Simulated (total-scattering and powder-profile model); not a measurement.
# MnNiGe: how vibrations blur the distances

MnNiGe, hexagonal, space group P6₃/mmc (No. 194); a = 4.037 Å and c = 5.390 Å (computed by DFT). G(r) was computed for X-rays from the same positions with three strengths of thermal motion, and cut at Q = 24 Å⁻¹.

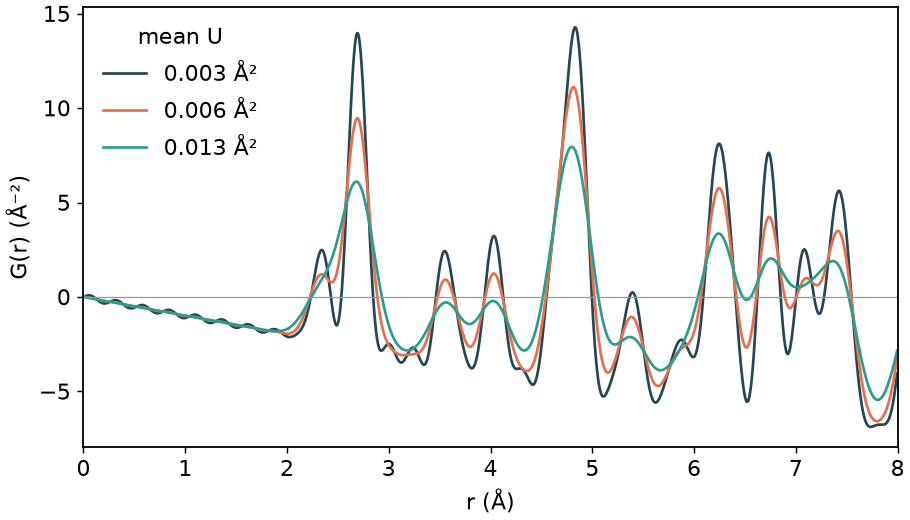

The highest peak shown, at 4.83 Å, sinks from 14.3 to 7.9 Å⁻² as the mean square displacement of the atoms (along one direction) goes from 0.003 to 0.013 Å². A pair's distance spreads by the displacements of both atoms, so its peak has the variance Uᵢ + Uⱼ; the number of pairs, and with it the area, stays. In this model the atoms move independently. Real neighbours move partly together, which keeps the first peaks sharper. The structure is taken as given: this run doesn't tell whether it is the form that the compound takes at room conditions.
